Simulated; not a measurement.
**C: density, localisation and related maps**

Input file:

```
crystal:
  lattice:
    - [2.4953402903, 0.0, 0.0]
    - [-1.2476701452, 2.1610280825, 0.0]
    - [0.0, 0.0, 12.3048213715]
  atoms:
    - { symbol: C, position: [0.0, 0.0, 0.1868593266] }
    - { symbol: C, position: [0.0, 0.0, 0.6868593266] }
    - { symbol: C, position: [0.0, 0.0, 0.3131406734] }
    - { symbol: C, position: [0.0, 0.0, 0.8131406734] }
    - { symbol: C, position: [0.3333333333, 0.6666666667, 0.5207665411] }
    - { symbol: C, position: [0.6666666667, 0.3333333333, 0.0207665411] }
    - { symbol: C, position: [0.3333333333, 0.6666666667, 0.9792334589] }
    - { symbol: C, position: [0.6666666667, 0.3333333333, 0.4792334589] }
    - { symbol: C, position: [0.3333333333, 0.6666666667, 0.6450950823] }
    - { symbol: C, position: [0.6666666667, 0.3333333333, 0.1450950823] }
    - { symbol: C, position: [0.3333333333, 0.6666666667, 0.8549049177] }
    - { symbol: C, position: [0.6666666667, 0.3333333333, 0.3549049177] }
basis:
  ecutwfc: 520.0
kpoints:
  mp_grid: { grid: [12, 12, 2] }
hamiltonian:
  xc: pbe
  pseudopotentials: { kind: paw, paw: { folder: soft_1 } }
scf:
  occupations: { method: gaussian, width: 0.05 }
output:
  forces: true
  stress: true
  eigenvalues: true
  write_density: true
  write_potential: true
  elf: true
  volumetric_format: npy
```

Run with:

```sh
dft run input.yaml --threads 2 --pin off --max-ram 4096MiB --backend cpu --events-out ev --progress --plain --runs-dir out
```

Below, planes, directions and counts refer to the conventional cell (a = 2.50 Å, b = 2.50 Å, c = 12.30 Å, α = 90.00°, β = 90.00°, γ = 120.00°).

Space group P6₃/mmc; a point of a scan over the structure, not its minimum; changed on purpose from its base cell (equal engineering shear yz, xz and xy +0.0000, equal normal strain along x, y and z -0.0100); computed pressure about 14 GPa in this cell; PAW files of the earlier set (soft_1).

Level of theory: DFT PBE, scalar-relativistic, plane waves, PAW.

Core electrons are frozen (PAW), and the valence fields are smoothed inside the atomic spheres.

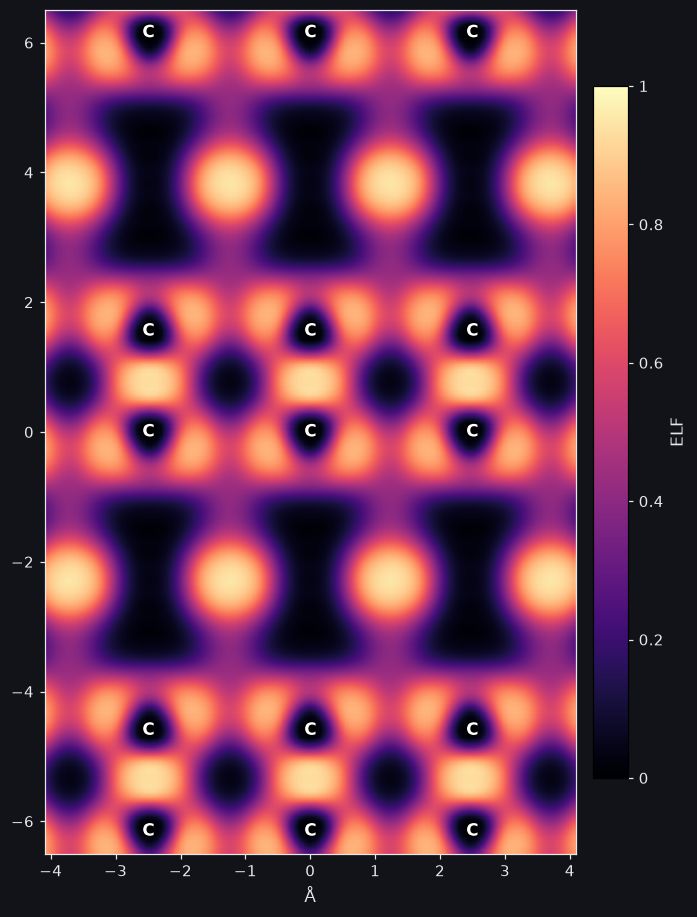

Figure 1. Electron localisation function on the (100) plane of the conventional cell.

> What does the map show?

The plane passes through C nuclei.
Atoms just off the plane (C, 0.7 Å away) can leave unmarked features too.
C–C (1.55 Å): the ELF peaks at about 0.95 between the atoms (a shared electron pair).

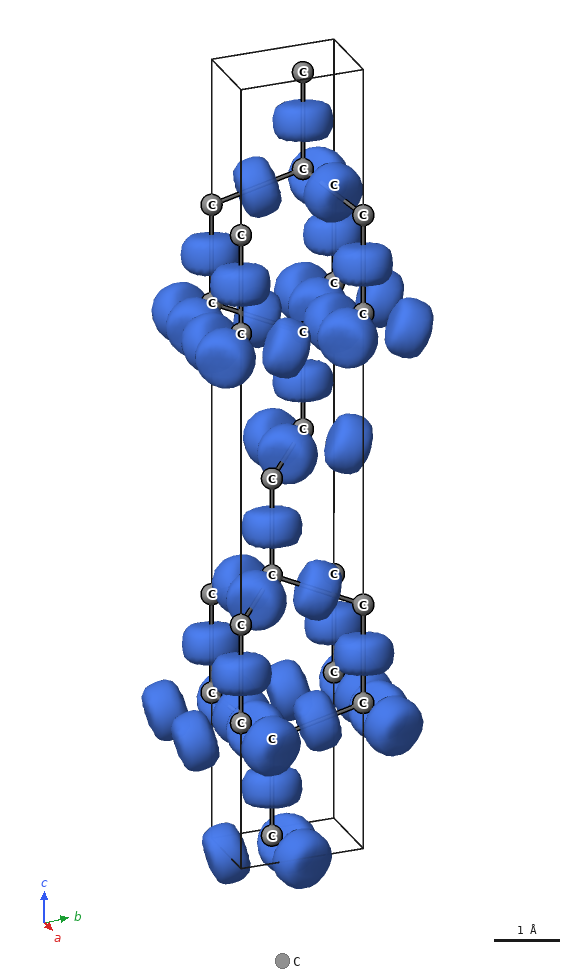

Figure 2. Isosurface of the ELF at 0.75 (blue), seen slightly off an axis. Only the valence region is drawn (cores and ρ < 0.01 e/Å³ removed). Sticks mark near contacts.

> What do the ELF domains correspond to?

The surface consists of 24 regions between bonded C–C atoms (shared pairs), counted in one cell of 12 atoms. Any copies at cell faces, edges or corners count once.


C–C (1.53 Å): the ELF peaks at about 0.95 between the atoms; localised, covalent bonding.

> Does the calculation give a band gap?

It is gapped, with a Kohn–Sham gap of 4.5 eV on the k-point mesh (the band edges may lie off the mesh, which would make the gap smaller).

Timing: the PBE single point behind this (12 atoms in its input) took 9.9 s (wall time) on 2 threads of Arm Neoverse N1, with a peak memory of 0.38 GiB. The host was shared, and the program was a development build.
